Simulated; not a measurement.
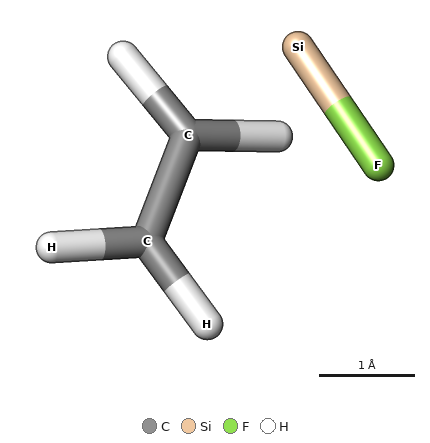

Fig. 1: The input geometry (stick view, seen at a tilt). Bond lengths as drawn: C–C 1.35 Å, C–H 1.09 to 1.10 Å and F–Si 1.57 Å.

**Single-point calculation of C₂H₄FSi (charge +1)**

- system: C₂H₄FSi, charge +1
- method: RKS r2SCAN-D4/def2-TZVPP

The geometry comes from this level: PBE0-D4/def2-TZVP.

Input
```yaml
crystal:
  periodic: [false, false, false]
  atoms:
    - {symbol: C, position_ang: [0.174714, 0.785631, 0.103878]}
    - {symbol: Si, position_ang: [-0.572128, -0.237390, -1.803368]}
    - {symbol: C, position_ang: [0.511652, -0.316071, 0.807478]}
    - {symbol: F, position_ang: [-1.526695, -1.307310, -1.170523]}
    - {symbol: H, position_ang: [-0.828603, 1.213912, 0.210219]}
    - {symbol: H, position_ang: [0.934380, 1.428850, -0.335153]}
    - {symbol: H, position_ang: [-0.231689, -0.899761, 1.341358]}
    - {symbol: H, position_ang: [1.538360, -0.667860, 0.846110]}
basis:
  gaussian: {orbitals: def2-TZVPP}
total_charge: 1
hamiltonian: {xc: r2scan, dispersion: d4}
```

Launched with:
```bash
dft run in.yaml --threads 2 --pin off --events-out ev --progress --plain --max-ram 4352MiB
```

What the program printed
```
Functional definition: r2SCAN
  name "r2SCAN"
  cite "Furness, Kaplan, Ning, Perdew & Sun, J. Phys. Chem. Lett. 11, 8208 (2020) doi:10.1021/acs.jpclett.0c02405"
  cite "Furness, Kaplan, Ning, Perdew & Sun, J. Phys. Chem. Lett. 11, 9248 (2020) doi:10.1021/acs.jpclett.0c03077"
  parent r2scan
  parameter k0 = 0.174
  parameter k1 = 0.065
  parameter a1 = 4.9479
  exchange = r2scan_x(k0 = k0, k1 = k1, a1 = a1)
  correlation = r2scan_c
1040 factors; their error is unknown
mean field evaluation 1: about -12695.1315 eV, gradient 1.1e2 eV
mean field evaluation 2: about -12438.1525 eV, gradient 2.5e2 eV
mean field evaluation 4: about -12717.1041 eV, gradient 5.3e1 eV
mean field evaluation 8: about -12724.8541 eV, gradient 6.1e-1 eV
mean field evaluation 16: about -12724.8213 eV, gradient 3.2e-3 eV
mean field -12724.82134461 eV, -467.6285592207 hartree, gradient 7.6e-5 eV, S^2 0.000000; 0 other end points of the search recorded, 0 dependent functions left out
reference -12724.82135504 eV, -467.6285596040 hartree; 19, 19 occupied and 172, 172 virtual orbitals, 1040 factors
Total energy: -12724.85165378 eV, -467.6296730623 hartree
```

Results in brief

```json
{"quantity": "outcome", "value": "converged"}
{"quantity": "total energy", "value": "−12724.8517 eV"}
{"quantity": "mean-field energy", "value": "−12724.8214 eV"}
{"quantity": "dispersion energy", "value": "−0.0303 eV"}
{"quantity": "SCF solution under orbital rotations", "value": "stable"}
{"quantity": "hardware", "value": "2 threads of Arm Neoverse V1, 23 GiB of memory available, shared host"}
{"quantity": "wall time", "value": "4.4 s (CPU time 8.3 s)"}
{"quantity": "peak memory", "value": "0.21 GiB"}
```
